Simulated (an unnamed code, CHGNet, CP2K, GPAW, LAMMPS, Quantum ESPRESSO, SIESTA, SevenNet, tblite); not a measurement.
# CP2K runs on liquid Si0.5Ge0.5 at 2500 K (104 atoms)

Aim: run liquid Si0.5Ge0.5 at 2500 K (104 atoms) in CP2K and see how near its forces come to a plane-wave reference.

Main program and level: CP2K 2026.2; the method is named at each step.

### Step 1. The structure

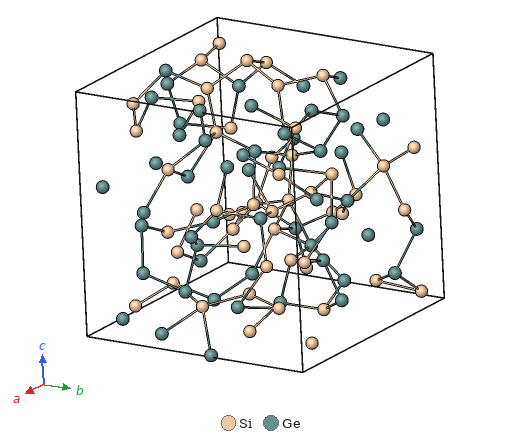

Start, viewed slightly off an axis; silicon light orange, germanium teal. Bonds to atoms that aren't drawn are left out. Some periodic images of atoms are drawn too.

The cell holds 104 atoms: 52 Si and 52 Ge. Cell: a = 13.176 Å, b = 13.176 Å, c = 13.176 Å, α = 90.0°, β = 90.0°, γ = 90.0°. 104 atoms (52 Si, 52 Ge) placed at random at 3.8 g/cm³, melted at 3500 K for 10 ps at fixed volume with the Tersoff potential (Tersoff, Phys. Rev. B 39, 5566 (1989)). Snapshot at the end of a hold of 5 ps at 2500 K and fixed volume.

The yardstick, on the same geometry:

```
method                 : Kohn-Sham DFT, PBE, SSSP efficiency 1.3.0 pseudopotentials, plane waves (Quantum ESPRESSO 7.5); sssp-pbe-1.3.0-efficiency, cutoffs 45/360 Ry, Γ point
r.m.s. force component : 0.9838 eV/Å
longest force          : 4.719 eV/Å
pressure               : 1.132 GPa
time                   : 9 min on 4 MPI ranks of Arm Neoverse V2, shared host
CPU time               : 36 min
```

### Step 2. PBE, DZVP-MOLOPT-SR, 350/50 Ry, diagonalisation

Method: Kohn-Sham DFT, PBE, GTH-PBE pseudopotentials, Gaussian and plane waves, DZVP-MOLOPT-SR-GTH, diagonalisation.

input.inp reads:

```
&GLOBAL
  PROJECT cell
  RUN_TYPE ENERGY_FORCE
  PRINT_LEVEL LOW
&END GLOBAL
&FORCE_EVAL
  METHOD QS
  STRESS_TENSOR ANALYTICAL
  &DFT
    BASIS_SET_FILE_NAME BASIS_MOLOPT
    POTENTIAL_FILE_NAME GTH_POTENTIALS
    &MGRID
      CUTOFF 350
      REL_CUTOFF 50
    &END MGRID
    &QS
      EPS_DEFAULT 1.0E-12
    &END QS
    &SCF
      SCF_GUESS ATOMIC
      EPS_SCF 1.0E-06
      MAX_SCF 200
      ADDED_MOS 46
      &DIAGONALIZATION
        ALGORITHM STANDARD
      &END DIAGONALIZATION
      &SMEAR ON
        METHOD FERMI_DIRAC
        ELECTRONIC_TEMPERATURE [K] 580
      &END SMEAR
      &MIXING
        METHOD BROYDEN_MIXING
        ALPHA 0.15
        NBROYDEN 8
      &END MIXING
      &PRINT
        &RESTART OFF
        &END RESTART
      &END PRINT
    &END SCF
    &XC
      &XC_FUNCTIONAL PBE
      &END XC_FUNCTIONAL
    &END XC
    &PRINT
      &MULLIKEN ON
      &END MULLIKEN
      &LOWDIN ON
      &END LOWDIN
      &HIRSHFELD ON
      &END HIRSHFELD
      &MO ON
        EIGENVALUES T
        OCCUPATION_NUMBERS T
        MO_INDEX_RANGE 197 220
        &EACH
          QS_SCF 0
        &END EACH
        ADD_LAST NUMERIC
      &END MO
    &END PRINT
  &END DFT
  &SUBSYS
    &CELL
      A 13.17580 0.00000 0.00000
      B 0.00000 13.17580 0.00000
      C 0.00000 0.00000 13.17580
    &END CELL
    &COORD
      SCALED
      Si 0.90958 0.57117 0.57154
      Si 0.54172 0.76709 0.56193
      Si 0.10321 0.43324 0.07243
      Si 0.52760 0.64862 0.26415
      Si 0.00922 0.50422 0.28174
      Si 0.09613 0.28982 0.50063
      Si 0.59841 0.90688 0.67490
      Si 0.75531 0.60266 0.18820
      Si 0.47940 0.75960 0.06355
      Si 0.72915 0.38918 0.93593
      Si 0.16513 0.25581 0.32975
      Si 0.05702 0.72400 0.04917
      Si 0.49289 0.27195 0.90028
      Si 0.84051 0.94098 0.06248
      Si 0.69726 0.55648 0.01045
      Si 0.30780 0.07195 0.31872
      Si 0.24076 0.70572 0.37566
      Si 0.63440 0.01820 0.84312
      Si 0.88114 0.46478 0.15474
      Si 0.20223 0.05370 0.89588
      Si 0.02563 0.02195 0.90566
      Si 0.06601 0.93621 0.62695
      Si 0.15602 0.13360 0.20209
      Si 0.53274 0.48986 0.46940
      Si 0.51544 0.31968 0.73507
      Si 0.92810 0.80491 0.38183
      Si 0.81386 0.77676 0.17296
      Si 0.36912 0.26335 0.34562
      Si 0.42186 0.04967 0.17663
      Si 0.29026 0.51603 0.60105
      Si 0.20708 0.36013 0.93198
      Si 0.05856 0.64915 0.38930
      Si 0.37346 0.38262 0.99376
      Si 0.67888 0.53484 0.34926
      Si 0.17449 0.15821 0.62451
      Si 0.36662 0.54242 0.44496
      Si 0.59689 0.14106 0.11707
      Si 0.70779 0.82042 0.88355
      Si 0.40881 0.54567 0.92628
      Si 0.30181 0.68633 0.95578
      Si 0.73467 0.85241 0.34680
      Si 0.00628 0.07988 0.21744
      Si 0.76758 0.11717 0.78660
      Si 0.95070 0.89796 0.77946
      Si 0.00771 0.90011 0.01595
      Si 0.21699 0.98084 0.42348
      Si 0.33038 0.44547 0.30126
      Si 0.75512 0.24900 0.64423
      Si 0.66195 0.00465 0.02359
      Si 0.22663 0.89841 0.59435
      Si 0.59231 0.12373 0.32103
      Si 0.64200 0.64896 0.49721
      Ge 0.06030 0.92743 0.29023
      Ge 0.15915 0.73862 0.70098
      Ge 0.52599 0.58943 0.08084
      Ge 0.12039 0.64400 0.88374
[... 44 atom lines left out ...]
      Ge 0.10639 0.46025 0.82068
      Ge 0.35122 0.80330 0.82298
      Ge 0.98616 0.56569 0.00200
      Ge 0.84789 0.58846 0.73265
    &END COORD
    &KIND Si
      BASIS_SET DZVP-MOLOPT-SR-GTH-q4
      POTENTIAL GTH-PBE-q4
    &END KIND
    &KIND Ge
      BASIS_SET DZVP-MOLOPT-SR-GTH-q4
      POTENTIAL GTH-PBE-q4
    &END KIND
  &END SUBSYS
  &PRINT
    &FORCES ON
    &END FORCES
    &STRESS_TENSOR ON
    &END STRESS_TENSOR
  &END PRINT
&END FORCE_EVAL
```

Launch:

```bash
OMP_NUM_THREADS=2 cp2k.psmp -i input.inp > output.txt
```

Numbers of over 12 decimals in the logs are rounded to 6 here.

Output:

```text
CP2K| version string:                                       CP2K version 2026.2
 CP2K| Input file name                                                 input.inp
 GLOBAL| Basis set file name                                        BASIS_MOLOPT
 GLOBAL| Potential file name                                      GTH_POTENTIALS
 GLOBAL| Run type                                                   ENERGY_FORCE
 GLOBAL| Total number of message passing processes                             1
 GLOBAL| Number of threads for this process                                    2
 TOTAL NUMBERS AND MAXIMUM NUMBERS
  Total number of            - Atomic kinds:                                   2
                             - Atoms:                                        104
                             - Shell sets:                                   104
                             - Shells:                                       520
                             - Primitive Cartesian functions:                416
                             - Cartesian basis functions:                   1456
                             - Spherical basis functions:                   1352
  Maximum angular momentum of- Orbital basis functions:                        2
                             - Local part of the GTH pseudopotential:          0
                             - Non-local part of the GTH pseudopotential:      4
 SCF PARAMETERS         Density guess:                                    ATOMIC
                        max_scf:                                             200
                        eps_scf:                                        1.00E-06
                        added MOs                                        46    0
                        Mixing method:                            BROYDEN_MIXING
                                                charge density mixing in g-space
                        Smear method:                                FERMI_DIRAC
                        Electronic temperature [K]:                        580.0
                        Electronic temperature [a.u.]:                  1.84E-03
                        Accuracy threshold:                             1.00E-10
 Extrapolation method: initial_guess
 Number of electrons:                                                        416
 Number of occupied orbitals:                                                208
 Number of molecular orbitals:                                               254
 Number of orbital functions:                                               1352
 Number of independent orbital functions:                                   1352
 SCF WAVEFUNCTION OPTIMIZATION
  Step     Update method      Convergence         Total energy    Change
     1 NoMix/Diag. 0.15E+00    0.90927064      -412.1172353812 -4.12E+02
     2 Broy./Diag. 0.15E+00    0.03366188      -411.3483848331  7.69E-01
     3 Broy./Diag. 0.15E+00    0.06416299      -409.0231233644  2.33E+00
     4 Broy./Diag. 0.15E+00    0.03835560      -407.7311634040  1.29E+00
[...]
17 Broy./Diag. 0.15E+00    0.00000245      -406.8306703865 -1.13E-04
    18 Broy./Diag. 0.15E+00    0.00000072      -406.8306836681 -1.33E-05
  *** SCF run converged in    18 steps ***
  Electronic density on regular grids:       -415.9999999999        0.0000000001
  Core density on regular grids:              415.9999999988       -0.0000000012
  Total charge density on r-space grids:       -0.0000000011
  Total charge density g-space grids:          -0.0000000011
  Overlap energy of the core charge distribution:               3.41963e-07
  Self energy of the core charge distribution:               -968.050545
  Core Hamiltonian energy:                                    212.920908
  Hartree energy:                                             469.849720
  Exchange-correlation energy:                               -121.538357
  Electronic entropic energy:                                  -0.012411
  Fermi energy:                                                 0.169451
  Total energy:                                              -406.830684
  Total energy (extrapolated to T->0):                       -406.824478
 MO| EIGENVALUES AND OCCUPATION NUMBERS
 MO|
 MO|  Index      Eigenvalue [a.u.]        Eigenvalue [eV]             Occupation
 MO|    197               0.153278               4.170918               1.999700
 MO|    198               0.155049               4.219102               1.999214
 MO|    199               0.155820               4.240087               1.998804
[...]
MO|    219               0.187943               5.114185               0.000085
 MO|    220               0.189566               5.158361               0.000035
 MO| Sum:                                                             416.000000
 MO| E(Fermi):            0.169451 a.u.          4.611004 eV
 !-----------------------------------------------------------------------------!
                     Mulliken Population Analysis
 #  Atom  Element  Kind  Atomic population                           Net charge
       1     Si       1          4.351546                             -0.351546
       2     Si       1          4.140347                             -0.140347
       3     Si       1          4.114648                             -0.114648
[...]
# Total charge                            416.000000                  0.000000
 !-----------------------------------------------------------------------------!
 !-----------------------------------------------------------------------------!
                           Hirshfeld Charges
  #Atom  Element  Kind  Ref Charge     Population                    Net charge
      1       Si     1       4.000          3.757                         0.243
      2       Si     1       4.000          3.848                         0.152
      3       Si     1       4.000          3.821                         0.179
[...]
103       Ge     2       4.000          4.148                        -0.148
    104       Ge     2       4.000          4.079                        -0.079
  Total Charge                                                           -0.000
 !-----------------------------------------------------------------------------!
 LOWDIN POPULATION ANALYSIS
 #  Atom  Element  Kind  Atomic population                           Net charge
[...]
103     Ge       2          3.761805                              0.238195
     104     Ge       2          3.866492                              0.133508
 # Total charge                            416.000000                  0.000000
 ENERGY| Total FORCE_EVAL ( QS ) energy [hartree]           -406.830686
 FORCES| Atomic forces [hartree/bohr]
 FORCES|   Atom     x               y               z               |f|
 FORCES|      1  7.12665698E-03 -3.72700666E-02 -2.30917694E-02   4.44193305E-02
 FORCES|      2 -2.75845568E-02  1.91791491E-02  1.54973171E-02   3.69988428E-02
 FORCES|      3  4.53164362E-03 -1.99413638E-02 -5.62086331E-03   2.12082033E-02
[...]
FORCES|    103 -1.92776241E-02 -4.41657334E-02  8.93384893E-03   4.90107381E-02
 FORCES|    104  8.55930866E-03 -1.22637333E-02  3.66559155E-02   3.95893554E-02
 FORCES| Sum     5.33084648E-07  2.60920429E-07 -1.39516716E-06
 FORCES| Total atomic force                                       1.51616296E-06
 STRESS| Analytical stress tensor [bar]
 STRESS|                        x                   y                   z
 STRESS|      x        1.69942879906E+04  -3.70647380952E+02  -1.34830485195E+03
 STRESS|      y       -3.70647380952E+02   1.83699671275E+04  -1.11866503076E+04
 STRESS|      z       -1.34830485195E+03  -1.11866503076E+04   1.76521162827E+04
 STRESS| 1/3 Trace                                             1.76721238003E+04
```

Banners, paths, timers and routine set-up lines are dropped from the logs unmarked, and long logs keep their key lines alone; longer cuts are marked.

Compared with the plane-wave run:

```yaml
r_m_s_force_component: 0.9952 eV/Å
r_m_s_difference_of_force_components: 40.74 meV/Å
longest_difference_of_force_vectors: 113.8 meV/Å
force_difference_over_r_m_s_force: 4.141 %
slope_of_forces_against_the_reference_s: 1.011
correlation_of_force_components: 0.9992
pressure: 1.767 GPa
pressure_difference: 0.6352 GPa
```

Length of the force difference by element (eV/Å):

```tsv
element	atoms	mean	most
Ge	52	0.059	0.11
Si	52	0.072	0.11
```

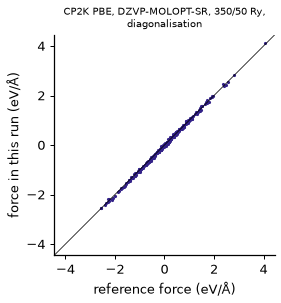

Force components against those of the reference; the line marks equality.

The surroundings of Si20, picked at random, nearest first, numbered as they follow in the input and with coordinates relative to it.

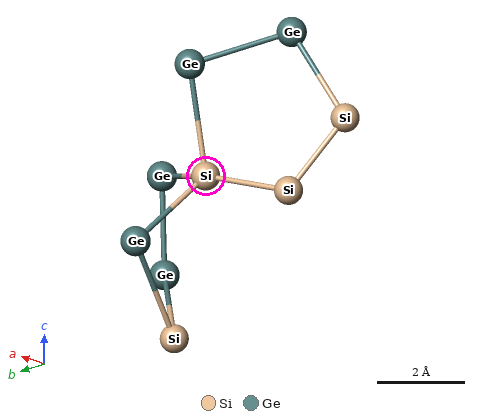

The atoms of the table, within 3.9 Å (arrows a, b, c point along x, y, z); some may hide others; the central atom is ringed.

```tsv
atom	x	y	z	distance (Å)	bonds	Mulliken charge (e)	Fx	Fy	Fz (eV/Å)
Si20	0.00	0.00	0.00	0.00	4	-0.22	-0.20	0.75	0.73
Si21	-2.33	-0.42	0.13	2.37	4	-0.08	0.01	0.69	-1.73
Ge60	2.16	-0.69	-0.72	2.38	4	0.11	0.15	-0.80	1.69
Ge77	0.02	2.26	-1.05	2.49	3	0.24	0.24	-0.95	-0.54
Ge79	0.68	-0.15	2.55	2.64	4	0.27	0.68	0.08	-1.69
Ge58	1.70	-0.32	-2.95	3.42	4	0.21	-0.47	0.97	-2.41
Si45	-2.56	-2.02	1.58	3.63	4	-0.11	0.10	-1.87	1.07
Si35	-0.37	1.38	-3.58	3.85	4	-0.14	0.03	0.31	0.32
Ge73	-0.56	-2.25	3.13	3.90	5	0.12	0.24	-0.62	-0.05
```

Forces lie 4.1 % from the reference's.

### Step 3. PBE, SZV-MOLOPT-SR, 350/50 Ry, diagonalisation

Method: Kohn-Sham DFT, PBE, GTH-PBE pseudopotentials, Gaussian and plane waves, SZV-MOLOPT-SR-GTH, diagonalisation.

input.inp: that of step 2 with these lines changed.

```diff
@@ -49,4 +49,2 @@
       &END LOWDIN
-      &HIRSHFELD ON
-      &END HIRSHFELD
       &MO ON
@@ -68,8 +66,8 @@
     &END CELL
-    &COORD
-      SCALED
-[... 104 atom lines left out: the same atoms as in the first run ...]
-    &END COORD
+    &TOPOLOGY
+      COORD_FILE_NAME structure.xyz
+      COORD_FILE_FORMAT XYZ
+    &END TOPOLOGY
     &KIND Si
-      BASIS_SET DZVP-MOLOPT-SR-GTH-q4
+      BASIS_SET SZV-MOLOPT-SR-GTH-q4
       POTENTIAL GTH-PBE-q4
@@ -77,3 +75,3 @@
     &KIND Ge
-      BASIS_SET DZVP-MOLOPT-SR-GTH-q4
+      BASIS_SET SZV-MOLOPT-SR-GTH-q4
       POTENTIAL GTH-PBE-q4
```

structure.xyz reads:

```xyz
104

Si 11.98444 7.52562 7.53050
Si 7.13759 10.10702 7.40388
Si 1.35987 5.70828 0.95432
Si 6.95155 8.54609 3.48039
Si 0.12148 6.64350 3.71215
Si 1.26659 3.81861 6.59620
Si 7.88453 11.94887 8.89235
Si 9.95181 7.94053 2.47969
Si 6.31648 10.00834 0.83732
Si 9.60713 5.12776 12.33163
Si 2.17572 3.37050 4.34472
Si 0.75128 9.53928 0.64785
Si 6.49422 3.58316 11.86191
Si 11.07439 12.39816 0.82322
Si 9.18696 7.33207 0.13769
Si 4.05551 0.94800 4.19939
Si 3.17221 9.29843 4.94962
Si 8.35873 0.23980 11.10878
Si 11.60972 6.12385 2.03882
Si 2.66454 0.70754 11.80394
[... 80 atom lines left out ...]
Ge 1.40177 6.06416 10.81312
Ge 4.62760 10.58412 10.84342
Ge 12.99345 7.45342 0.02635
Ge 11.17163 7.75343 9.65325
```

Launch:

```bash
OMP_NUM_THREADS=1 cp2k.psmp -i input.inp > output.txt
```

Output:

```text
CP2K| version string:                                       CP2K version 2026.2
 CP2K| Input file name                                                 input.inp
 GLOBAL| Basis set file name                                        BASIS_MOLOPT
 GLOBAL| Potential file name                                      GTH_POTENTIALS
 GLOBAL| Run type                                                   ENERGY_FORCE
 GLOBAL| Total number of message passing processes                             1
 GLOBAL| Number of threads for this process                                    1
[... lines left out ...]
                        Smear method:                                FERMI_DIRAC
[... lines left out ...]
 Number of electrons:                                                        416
[... lines left out ...]
  Step     Update method      Convergence         Total energy    Change
[... lines left out ...]
  *** SCF run converged in    22 steps ***
[... lines left out ...]
  Fermi energy:                                                 0.217461
  Total energy:                                              -402.089600
  Total energy (extrapolated to T->0):                       -402.084181
[... lines left out ...]
 MO| E(Fermi):            0.217461 a.u.          5.917425 eV
[... lines left out ...]
     103     Ge       2          3.876672                              0.123328
     104     Ge       2          3.951321                              0.048679
 # Total charge                            416.000000                  0.000000
 ENERGY| Total FORCE_EVAL ( QS ) energy [hartree]           -402.089605
 FORCES| Atomic forces [hartree/bohr]
 FORCES|   Atom     x               y               z               |f|
 FORCES|      1  1.07692287E-02 -4.45714395E-02 -2.42234969E-02   5.18591102E-02
 FORCES|      2 -5.40001667E-02  1.95921892E-02  1.51169111E-02   5.94002768E-02
 FORCES|      3  1.16492954E-02 -3.31058769E-02  5.18782173E-04   3.50994915E-02
[...]
FORCES|    103 -3.10669309E-02 -6.62875407E-02  1.86627842E-03   7.32302892E-02
 FORCES|    104  1.15712902E-02 -1.23668529E-02  5.34931019E-02   5.61101217E-02
 FORCES| Sum     4.62242928E-05 -4.86139991E-06  1.44347328E-05
 FORCES| Total atomic force                                       4.86690863E-05
 STRESS| Analytical stress tensor [bar]
 STRESS|                        x                   y                   z
 STRESS|      x        6.69660574496E+04  -2.56388112737E+03   1.60059077767E+03
 STRESS|      y       -2.56388112737E+03   6.01854492260E+04  -1.58718552497E+04
 STRESS|      z        1.60059077767E+03  -1.58718552497E+04   6.00120848240E+04
 STRESS| 1/3 Trace                                             6.23878638332E+04
```

Against the reference:

```yaml
r_m_s_force_component: 1.371 eV/Å
r_m_s_difference_of_force_components: 603.2 meV/Å
longest_difference_of_force_vectors: 2531 meV/Å
force_difference_over_r_m_s_force: 61.31 %
slope_of_forces_against_the_reference_s: 1.283
correlation_of_force_components: 0.9206
pressure: 6.239 GPa
pressure_difference: 5.107 GPa
```

This is a coarse setting, run to see what it loses.

Against the first run (4.1 %), the force difference from the reference is 61 %, with 416 basis functions against 1352: the smaller basis costs accuracy.

[end of part 1 of 3]

[Also dropped from logs without a mark: logging warnings of Python, and SIESTA's first energy breakdown and zero terms.]

[Logs are printed without paths, hosts, clocks, repeated set-up lines and the standing remarks that a program may print on its own settings, such as how far it seeks lower states.]

[Hosts, paths, dates, database ids (printed as entryN), source tags and the programs' standing remarks are cut or masked in the printed files.]
